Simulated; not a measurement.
# The substitutional impurity P_O in SnO2 (P4_2/mnm) at charge −1

How does the lattice of SnO2 (P4_2/mnm) respond to P_O at charge −1, and which states lie at the filling edge? The model is a cell of 36 host atoms with 1 O taken out and 1 P put in.

Main program and level: unnamed code; plane-wave PAW DFT, PBEsol and r2SCAN; relaxation and single points of a defect supercell at fixed charge in a uniform background.

### Step 1. The starting structure

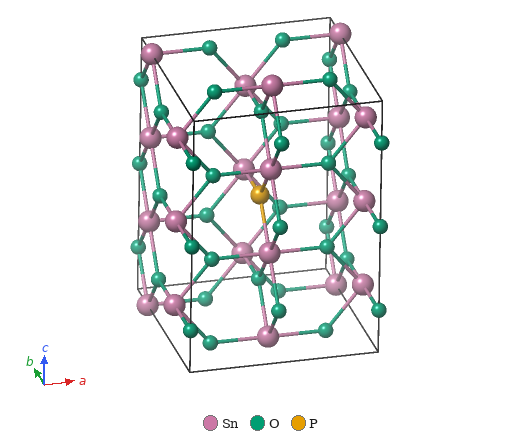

The starting structure, seen slightly off an axis (tin pink, oxygen teal, phosphorus orange). Some periodic images of atoms are drawn too.

The cell holds 36 atoms: 12 Sn, 23 O and 1 P. Its edges and angles: a = 6.744 Å, b = 6.744 Å, c = 9.637 Å, α = 90.0°, β = 90.0°, γ = 90.0°. It derives from SnO2 (space group P4_2/mnm). Nearest the centre at fractional (0.500, 0.694, 0.500): P20 at 0.00 Å, Sn14 at 2.07 Å, Sn28 at 2.07 Å, Sn16 at 2.07 Å, O18 at 2.61 Å, O36 at 2.92 Å, O34 at 2.92 Å, O24 at 2.92 Å. The cell carries charge −1.

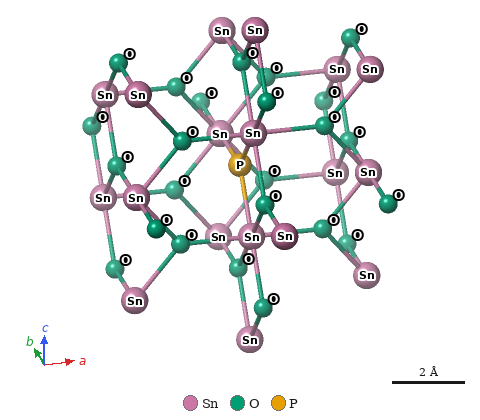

The atoms within 5 Å of the centre.

Screening for the image-charge correction: ε∞ = (4.59, 4.59, 4.90), ε0 = (13.49, 13.49, 10.42), computed on the host (DFPT, PBEsol).

The cell's shortest repeat is 6.7 Å.

### Step 2. Relaxing the atoms, PBEsol

Each atom starts 0.05 Å or so off its site in a random direction: a symmetric start keeps its symmetry, and would miss off-centre moves and Jahn–Teller distortions. Forces are taken at one point at (¼, ¼, ¼). The cell holds 1 electron more than the neutral one, with a uniform background that keeps it neutral on the whole.

The input, qm1.relax/input.yaml:

```yaml
crystal:
  lattice:
    - [4.76840094, 4.76840094, 0.0]
    - [-4.76840094, 4.76840094, 0.0]
    - [0.0, 0.0, 9.63728466]
  atoms:
    - { symbol: Sn, position: [0.0, 0.5, 0.16666667] }
    - { symbol: Sn, position: [0.5, 0.0, 0.16666667] }
    - { symbol: Sn, position: [0.0, 0.0, 0.0] }
    - { symbol: Sn, position: [0.5, 0.5, 0.0] }
    - { symbol: O, position: [0.0, 0.80625417, 0.16666667] }
    - { symbol: O, position: [0.5, 0.30625417, 0.16666667] }
    - { symbol: O, position: [0.0, 0.19374583, 0.16666667] }
    - { symbol: O, position: [0.5, 0.69374583, 0.16666667] }
    - { symbol: O, position: [0.30625417, 0.0, 0.0] }
    - { symbol: O, position: [0.80625417, 0.5, 0.0] }
    - { symbol: O, position: [0.19374583, 0.5, 0.0] }
    - { symbol: O, position: [0.69374583, 0.0, 0.0] }
    - { symbol: Sn, position: [0.0, 0.5, 0.5] }
    - { symbol: Sn, position: [0.5, 0.0, 0.5] }
    - { symbol: Sn, position: [0.0, 0.0, 0.33333333] }
    - { symbol: Sn, position: [0.5, 0.5, 0.33333333] }
    - { symbol: O, position: [0.0, 0.80625417, 0.5] }
    - { symbol: O, position: [0.5, 0.30625417, 0.5] }
    - { symbol: O, position: [0.0, 0.19374583, 0.5] }
    - { symbol: P, position: [0.5, 0.69374583, 0.5] }
    - { symbol: O, position: [0.30625417, 0.0, 0.33333333] }
    - { symbol: O, position: [0.80625417, 0.5, 0.33333333] }
    - { symbol: O, position: [0.19374583, 0.5, 0.33333333] }
    - { symbol: O, position: [0.69374583, 0.0, 0.33333333] }
    - { symbol: Sn, position: [0.0, 0.5, 0.83333333] }
    - { symbol: Sn, position: [0.5, 0.0, 0.83333333] }
    - { symbol: Sn, position: [0.0, 0.0, 0.66666667] }
    - { symbol: Sn, position: [0.5, 0.5, 0.66666667] }
    - { symbol: O, position: [0.0, 0.80625417, 0.83333333] }
    - { symbol: O, position: [0.5, 0.30625417, 0.83333333] }
    - { symbol: O, position: [0.0, 0.19374583, 0.83333333] }
    - { symbol: O, position: [0.5, 0.69374583, 0.83333333] }
    - { symbol: O, position: [0.30625417, 0.0, 0.66666667] }
    - { symbol: O, position: [0.80625417, 0.5, 0.66666667] }
    - { symbol: O, position: [0.19374583, 0.5, 0.66666667] }
    - { symbol: O, position: [0.69374583, 0.0, 0.66666667] }
  host:
    repeats: [1, 1, 3]
    atoms:
      - { symbol: Sn, position: [0.0, 0.5, 0.5] }
      - { symbol: Sn, position: [0.5, 0.0, 0.5] }
      # ... 10 more atoms of the perfect host
total_charge: -1
basis:
  ecutwfc: 420
  xc_grid: 2
hamiltonian:
  xc: pbesol
kpoints:
  mp_grid: { grid: [1, 1, 1], shift: [0.25, 0.25, 0.25] }
scf:
  occupations: { method: fixed }
  max_iter: 100
output:
  forces: true
  charged_corrections:
    epsilon: [4.59, 4.59, 4.9]
    static_epsilon: [13.49, 13.49, 10.42]
    defect_position: [0.5, 0.694028, 0.5]
relax:
  f_tol: 0.02
  max_steps: 80
  random_displacement: { amplitude: 0.05, seed: 5322 }
checkpoint:
  write: "../qm1.relax.run"
  compress: false
  write_wavefunctions: true
  write_every: 100000
```

Started as:

```
$ dft run input.yaml --threads 2 --pin off --max-ram 3768MiB --backend cpu --events-out ev --progress --plain --runs-dir out
```

Numbers of over 12 decimals in the logs are rounded to 6 here.

Log:

```text
[... repeated set-up lines and file paths are left out, and long positions are rounded to six places ...]
Engine: dft, aarch64-unknown-linux-gnu
Pseudopotentials: kind: paw
Pseudopotential: Sn, paw, valence charge 14, recommended cutoff 420 eV (normal), Sn.paw
Pseudopotential: O, paw, valence charge 6, recommended cutoff 420 eV (normal), O.paw
Pseudopotential: P, paw, valence charge 5, recommended cutoff 420 eV (normal), P.paw
Functional definition: PBEsol
  exchange = pbesol_x
  correlation = pbesol_c
Crystal: 36 atoms, lattice volume = 438.258 Å³
Basis set: ecut = 420 eV, 8561 PW (Γ), exchange–correlation on 96×96×144 points (8 copies of the dense FFT grid, shifted against one another)
Bands: 192, of which v1, the nominal top of the filled ones, is band 156 counted from 1 (155 counted from 0)
Symmetry: 1 space group operations
k-points: 1
Non-local potential: Sn, projectors of the file, l = 0: 2, l = 1: 2, l = 2: 2, l = 3: 2
Non-local potential: O, projectors of the file, l = 0: 2, l = 1: 2, l = 2: 1
Non-local potential: P, projectors of the file, l = 0: 2, l = 1: 2, l = 2: 2
PAW form: soft (Blöchl's): semilocal exchange-correlation on the pseudo side does not see the compensation charge
PAW frozen core: Sn, regenerated for the run's functional, and the local potential with it (the file was generated under x = pbe(κ = 0.804, μ = 0.219515), c = pbe(β = 0.066725))
PAW frozen core: O, regenerated for the run's functional, and the local potential with it (the file was generated under x = pbe(κ = 0.804, μ = 0.219515), c = pbe(β = 0.066725))
PAW frozen core: P, regenerated for the run's functional, and the local potential with it (the file was generated under x = pbe(κ = 0.804, μ = 0.219515), c = pbe(β = 0.066725))
PAW one-centre angular grid: Sn, 590 points (default); XC on 64 Gauss nodes
PAW one-centre angular grid: O, 110 points (default); XC on 64 Gauss nodes
PAW one-centre angular grid: P, 110 points (default); XC on 64 Gauss nodes
Initial density: superposition of atomic densities (neutral atoms scaled as one to the charged cell's electrons: chi_scale 0, normalization atom), corrected by the library's trained network
Initial wavefunctions: pseudopotential atomic-orbital guess
Functional: x = pbesol(κ = 0.804, μ = 0.123457), c = pbesol(β = 0.046)
SCF iter   1: F=—  HF=-85019.116040 eV  |F-HF|=—  |Δ(HF+E_count)|=         —  Δρ=2.26e-2  dr2=2.16e0  ethr=1.77e-3  ⟨swp⟩=5.0  Hψ=663  notcnv=0  defer=34
preconditioner: auto → Resta (q_TF=auto, 2.578 Å⁻¹)  ε∞=3.7  [insulator: Δε(μ)=1.829 eV  Ē_g=19.180 eV  n_scr=122 (ndim 8)  ℏωp=31.3 eV  f_vac=0.025  ε∞_Penn≈3.7]
SCF iter   2: F=—  HF=-85018.500758 eV  |F-HF|=—  |Δ(HF+E_count)|=   6.15e-1  Δρ=6.16e-3  dr2=1.59e-1  ethr=6.93e-4  ⟨swp⟩=3.0  Hψ=274  notcnv=0  defer=34
SCF iter   3: F=—  HF=-85018.459470 eV  |F-HF|=—  |Δ(HF+E_count)|=   4.13e-2  Δρ=2.45e-3  dr2=3.06e-2  ethr=5.10e-5  ⟨swp⟩=3.0  Hψ=318  notcnv=0  defer=34
SCF iter   4: F=—  HF=-85018.449048 eV  |F-HF|=—  |Δ(HF+E_count)|=   1.04e-2  Δρ=1.10e-3  dr2=5.49e-3  ethr=9.82e-6  ⟨swp⟩=3.0  Hψ=241  notcnv=0  defer=34
SCF iter   5: F=—  HF=-85018.447958 eV  |F-HF|=—  |Δ(HF+E_count)|=   1.09e-3  Δρ=7.76e-4  dr2=2.41e-3  ethr=1.76e-6  ⟨swp⟩=3.0  Hψ=321  notcnv=0  defer=34
SCF iter   6: F=—  HF=-85018.447536 eV  |F-HF|=—  |Δ(HF+E_count)|=   4.22e-4  Δρ=1.85e-4  dr2=1.25e-4  ethr=7.74e-7  ⟨swp⟩=3.0  Hψ=265  notcnv=0  defer=34
SCF iter   7: F=—  HF=-85018.447580 eV  |F-HF|=—  |Δ(HF+E_count)|=   4.41e-5  Δρ=1.03e-4  dr2=3.57e-5  ethr=4.01e-8  ⟨swp⟩=2.0  Hψ=256  notcnv=0  defer=34
SCF iter   8: F=-85018.447571 eV  HF=-85018.447574 eV  |F-HF|=3.15e-6  |Δ(HF+E_count)|=   5.78e-6  Δρ=3.79e-5  dr2=5.04e-6  ethr=3.21e-9  ⟨swp⟩=3.0  Hψ=690  notcnv=0
SCF 1 converged in 8 iterations: F = -85018.447571 eV  dr2 = 5.04e-6
  greatest PAW one-centre occupation: 0.997 electrons in one spin orbital (limit 2), on the Sn atom at site 26 (counted from 0), in its partial waves of l = 2
relax step   1: F+E_penalty+E_count = -85018.44757105 eV  Δ(F+E_penalty+E_count) = +0.000e0 eV  max|allowed force component| = 7.342e0 eV/Å  Δτ_max = 0.0000 Å  (8 SCF iters, dr2 threshold 1.00e-5 eV, accepted)
[... the SCF cycles and remarks between the steps are left out from here to the last step ...]
relax step   2: F+E_penalty+E_count = -85021.48763683 eV  Δ(F+E_penalty+E_count) = -3.040e0 eV  max|allowed force component| = 1.195e0 eV/Å  Δτ_max = 0.1948 Å  (7 SCF iters, dr2 threshold 1.00e-4 eV, accepted)
relax step   3: F+E_penalty+E_count = -85022.10937189 eV  Δ(F+E_penalty+E_count) = -6.217e-1 eV  max|allowed force component| = 8.959e-1 eV/Å  Δτ_max = 0.2000 Å  (7 SCF iters, dr2 threshold 8.93e-5 eV, accepted)
relax step   4: F+E_penalty+E_count = -85022.37092249 eV  Δ(F+E_penalty+E_count) = -2.616e-1 eV  max|allowed force component| = 8.363e-1 eV/Å  Δτ_max = 0.1957 Å  (6 SCF iters, dr2 threshold 5.02e-5 eV, accepted)
relax step   5: F+E_penalty+E_count = -85022.60179402 eV  Δ(F+E_penalty+E_count) = -2.309e-1 eV  max|allowed force component| = 5.825e-1 eV/Å  Δτ_max = 0.1952 Å  (5 SCF iters, dr2 threshold 1.00e-4 eV, accepted)
relax step   6: F+E_penalty+E_count = -85022.74748953 eV  Δ(F+E_penalty+E_count) = -1.457e-1 eV  max|allowed force component| = 3.635e-1 eV/Å  Δτ_max = 0.2000 Å  (7 SCF iters, dr2 threshold 1.00e-4 eV, accepted)
relax step   7: F+E_penalty+E_count = -85022.75320757 eV  Δ(F+E_penalty+E_count) = -5.718e-3 eV  max|allowed force component| = 3.911e-1 eV/Å  Δτ_max = 0.1093 Å  (6 SCF iters, dr2 threshold 5.14e-5 eV, accepted)
relax step   8: F+E_penalty+E_count = -85022.78607549 eV  Δ(F+E_penalty+E_count) = -3.287e-2 eV  max|allowed force component| = 3.927e-2 eV/Å  Δτ_max = 0.0365 Å  (5 SCF iters, dr2 threshold 5.95e-5 eV, accepted)
relax step   9: F+E_penalty+E_count = -85022.78608111 eV  Δ(F+E_penalty+E_count) = -5.618e-6 eV  max|allowed force component| = 3.946e-2 eV/Å  Δτ_max = 0.0000 Å  (4 SCF iters, accepted)
relax step  10: F+E_penalty+E_count = -85022.78660140 eV  Δ(F+E_penalty+E_count) = -5.203e-4 eV  max|allowed force component| = 2.984e-2 eV/Å  Δτ_max = 0.0131 Å  (7 SCF iters, accepted)
relax step  11: F+E_penalty+E_count = -85022.78677358 eV  Δ(F+E_penalty+E_count) = -1.722e-4 eV  max|allowed force component| = 6.089e-3 eV/Å  Δτ_max = 0.0036 Å  (5 SCF iters, dr2 threshold 5.09e-7 eV, accepted)
iter 1 solved again at ethr=2.40e-11 eV; its pass at ethr=3.10e-3 eV (dr2=7.49e-8 eV) is discarded
SCF iter   1: F=—  HF=-85022.786779 eV  |F-HF|=—  |Δ(HF+E_count)|=         —  Δρ=5.07e-6  dr2=7.66e-8  ethr=2.40e-11  ⟨swp⟩=3.0  Hψ=683  notcnv=0  defer=34
SCF iter   2: F=-85022.786774 eV  HF=-85022.786774 eV  |F-HF|=4.37e-10  |Δ(HF+E_count)|=   5.00e-6  Δρ=2.63e-6  dr2=2.45e-8  ethr=2.40e-11  ⟨swp⟩=6.0  Hψ=737  notcnv=0
SCF 12 converged in 2 iterations: F = -85022.786774 eV  dr2 = 2.45e-8
relax step  12: F+E_penalty+E_count = -85022.78677360 eV  Δ(F+E_penalty+E_count) = -1.365e-8 eV  max|allowed force component| = 6.127e-3 eV/Å  Δτ_max = 0.0000 Å  (2 SCF iters, accepted)
NSCF: frozen V_eff on 1 k-points
the band table was solved once a step of the walk had ended and its energy, with any forces and stress, was formed, with the checks that follow a solve (882 applications of the Hamiltonian). They found nothing against the state; [...]
SCF converged after 2 iterations
Free energy (F): -85022.786774 eV
Harris-Foulkes:  -85022.786774 eV  (|F-HF|=4.37e-10)
Internal energy: -85022.786774 eV  (E = F + TS)
E sigma→0 (E₀):  -85022.786774 eV
Fermi energy:    10.404073 eV
--- Per-component energies (eV) ---
  E_band       = -689.022177
  E_kinetic    = 6408.559634
  E_local      = -17172.632064  (includes V_loc(G=0)·N_el)
  E_nonlocal   = 823.430754
  E_hartree    = 8952.829933
  E_xc         = -6270.933585
  E_vxc        = -3363.534594  (∫ρ·V_xc dr)
  E_paw        = -52974.973829  (= ΣΔE_a)
  E_vpaw       = -5290.561940  (= ΣTr[D̂ρ^β])
  E_aug_tail   = 0.056580  (compensation charges beyond the density's cutoff)
  E_ewald      = -24793.399991
  E_core_change = 4.275795  (= ΣΔE_core)
  E_smearing   = -0.000000  (= −TS)
  E_closure    = -0.000000  (closes the sum)
  E_deformation_potential = -17.821145  (in the stress; not in F)
  Σ components = -85022.786774   (vs F -85022.786774, Δ=0.00e0)
--- Forces (eV/Å), atoms counted from 1 ---
  atom   1  Sn     0.00051644     0.00127602     0.00089532
  atom   2  Sn     0.00038298     0.00234821    -0.00141742
  atom   3  Sn    -0.00015016    -0.00067713     0.00114872
  atom   4  Sn    -0.00014306    -0.00009890     0.00177588
  atom   5  O     -0.00217766     0.00085739     0.00280819
  atom   6  O      0.00200794    -0.00245792    -0.00338940
  atom   7  O      0.00001334     0.00272089    -0.00394145
  atom   8  O     -0.00016441     0.00002323     0.00000149
  atom   9  O     -0.00114299     0.00115444    -0.00067658
  atom  10  O     -0.00007964    -0.00279012    -0.00093416
  atom  11  O      0.00061007    -0.00377412    -0.00065414
  atom  12  O      0.00092871     0.00114552    -0.00000051
  atom  13  Sn     0.00612482     0.00123059    -0.00078167
  atom  14  Sn    -0.00430431    -0.00331132    -0.00375410
  atom  15  Sn    -0.00202304    -0.00340332    -0.00046145
  atom  16  Sn     0.00325256     0.00377554    -0.00011677
  atom  17  O      0.00363517    -0.00098710     0.00149585
  atom  18  O     -0.00222997    -0.00052150     0.00073958
  atom  19  O      0.00120191     0.00222370     0.00063862
  atom  20  P     -0.00046416    -0.00245405     0.00039844
  atom  21  O      0.00143124     0.00106463     0.00064109
  atom  22  O     -0.00404937     0.00050869     0.00234040
  atom  23  O     -0.00158875    -0.00180986     0.00265454
  atom  24  O      0.00027893    -0.00161215    -0.00129134
  atom  25  Sn     0.00058674     0.00207110     0.00014925
  atom  26  Sn    -0.00058701     0.00226989    -0.00034709
  atom  27  Sn    -0.00082371    -0.00046201    -0.00081038
  atom  28  Sn    -0.00043174     0.00359435    -0.00393161
  atom  29  O     -0.00049627     0.00177749    -0.00250159
  atom  30  O      0.00399382    -0.00232184     0.00007212
  atom  31  O     -0.00011050     0.00172758     0.00435697
  atom  32  O      0.00026673    -0.00173418     0.00176766
  atom  33  O     -0.00116286    -0.00099334     0.00209168
  atom  34  O     -0.00159118    -0.00111214    -0.00119746
  atom  35  O     -0.00317496    -0.00202335    -0.00146954
  atom  36  O      0.00159874     0.00265325     0.00372044
  max |Σ_I F_I| component: 1.22e-4 eV/Å
--- Charged-cell corrections in eV (Makov–Payne, q = -1.000 e, ε = [13.490, 13.490, 10.420]) ---
  F (periodic)     = -85022.786774  (uncorrected; the corrections below are reported, never added to it)
  E_corr1          = +0.197858  (monopole, q²α_M/2ε̄L, of the cell on which ε is isotropic)
  F Makov-Payne    = -85022.588915  (F + E_corr1; no measured alignment; for a localised charge, not one spread in a band: unchecked)
  no potential alignment in this run, which stands beside a crystal: run the host's input off dft write-host-input, and read the two finished runs by dft place-levels (neither reads a slab, a wire or a sheet, whose cell leaves a vacuum)
--- Band table (eV) ---
  k-point 0: bands = ["-11.5289", "-11.4857", "-11.4736", "-11.4623", [... 184 left out ...] "19.6981", "19.8274", "19.9996", "20.0468"]
--- Relaxed structure (12 steps of the walk, 12 accepted, 0 SCFs on fresh bases) ---
  F+E_penalty+E_count = -85022.78677360 eV   max|allowed force component| = 6.127e-3 eV/Å
  atoms:
    - { symbol: Sn, position: [1.1651806168189172e-5, 0.492506, 0.165001] }
    - { symbol: Sn, position: [0.499797, 0.000221, 0.164144] }
    - { symbol: Sn, position: [-0.000110, -0.011638, -0.000239] }
    - { symbol: Sn, position: [0.499108, 0.505132, -0.000193] }
    - { symbol: O, position: [-0.013975, 0.800081, 0.168499] }
    - { symbol: O, position: [0.484075, 0.307373, 0.160502] }
    - { symbol: O, position: [0.009064, 0.187870, 0.158723] }
    - { symbol: O, position: [0.502982, 0.696173, 0.161709] }
    - { symbol: O, position: [0.305471, -0.010688, -0.000323] }
    - { symbol: O, position: [0.804429, 0.494140, -0.000175] }
    - { symbol: O, position: [0.191858, 0.510051, -0.000190] }
    - { symbol: O, position: [0.693752, 0.005748, -0.000384] }
    - { symbol: Sn, position: [-0.012234, 0.500036, 0.499680] }
    - { symbol: Sn, position: [0.462113, 0.020549, 0.499208] }
    - { symbol: Sn, position: [-0.010341, 0.005179, 0.330534] }
    - { symbol: Sn, position: [0.493239, 0.493452, 0.325879] }
    - { symbol: O, position: [0.026998, 0.810677, 0.499667] }
    - { symbol: O, position: [0.476348, 0.307667, 0.499987] }
    - { symbol: O, position: [0.011322, 0.191961, 0.499892] }
    - { symbol: P, position: [0.614841, 0.712968, 0.499921] }
    - { symbol: O, position: [0.294337, 0.007676, 0.321167] }
    - { symbol: O, position: [0.810237, 0.453397, 0.324334] }
    - { symbol: O, position: [0.187726, 0.502903, 0.332744] }
    - { symbol: O, position: [0.689971, 0.030775, 0.325560] }
    - { symbol: Sn, position: [-0.000184, 0.492384, 0.834618] }
    - { symbol: Sn, position: [0.499729, 0.000315, 0.835108] }
    - { symbol: Sn, position: [-0.009698, 0.004677, 0.668984] }
    - { symbol: Sn, position: [0.492669, 0.494532, 0.673770] }
    - { symbol: O, position: [-0.012883, 0.799906, 0.831154] }
    - { symbol: O, position: [0.485242, 0.307411, 0.838849] }
    - { symbol: O, position: [0.009407, 0.187612, 0.840674] }
    - { symbol: O, position: [0.502293, 0.696518, 0.838369] }
    - { symbol: O, position: [0.294999, 0.007841, 0.677674] }
    - { symbol: O, position: [0.810005, 0.454832, 0.675132] }
    - { symbol: O, position: [0.187255, 0.502207, 0.666853] }
    - { symbol: O, position: [0.690405, 0.026558, 0.673562] }
```

Run time: 71 s. Hardware: 2 threads of Arm Neoverse V2, shared host; peak memory 0.8 GiB.

(Continued in part 2 of 2.)

[Logs are printed without paths, hosts, clocks, repeated set-up lines and the standing remarks that a program may print on its own settings, such as how far it seeks lower states.]

[Hosts, paths, dates, database ids (printed as entryN), source tags and the programs' standing remarks are cut or masked in the printed files.]

[A defect's name tells the site on which it was built; relaxed atoms can leave that site.]

[For some hosts the program warned that the k-mesh of the response run may be too coarse for force constants and the static dielectric constant; such warnings are not shown here.]
